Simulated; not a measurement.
# Magnetic order in a calculation of InNi₂SbO₆

InNi₂SbO₆ in the trigonal space group R3. Collinear spins, PBE+U. Red arrows stand for moments up, blue ones for moments down; the arrows' direction in space is only a way to draw them. Other atoms are drawn small. Thin lines mark a cell that repeats in the calculation.

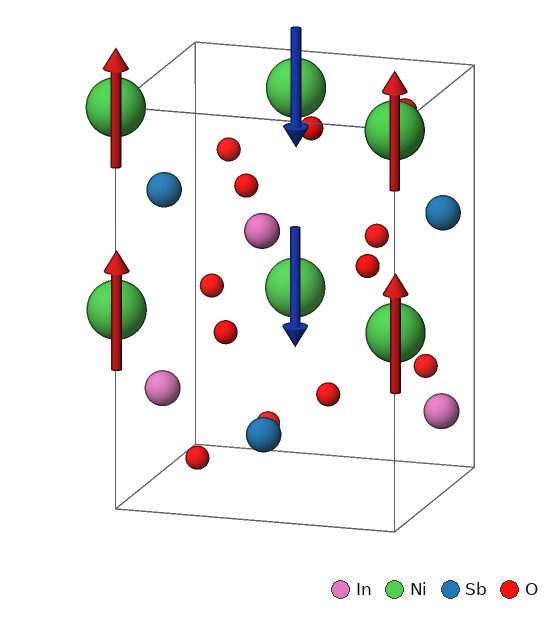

The Ni atoms carry 1.70 μB each, as the program attributes them to the atoms. Counted once each, as many moments point up as down, so the order is antiferromagnetic; the picture shows some atoms more than once. Seen from any one Ni atom, of the 3 Ni at 3.82 Å, 1 is parallel and 2 antiparallel; of the 3 Ni at 3.91 Å, 1 is parallel and 2 antiparallel; of the 6 Ni at 5.29 Å, 2 are parallel and 4 antiparallel. Whether this order is the lowest in energy takes runs of other orders to tell.

Measured cost: 2.2 min on 4 threads of Arm Neoverse V1, shared host (SCF, PBE+U, spin-polarised, InNi2SbO6, 20 atoms, k-mesh 6×3×6, cutoff 420 eV).
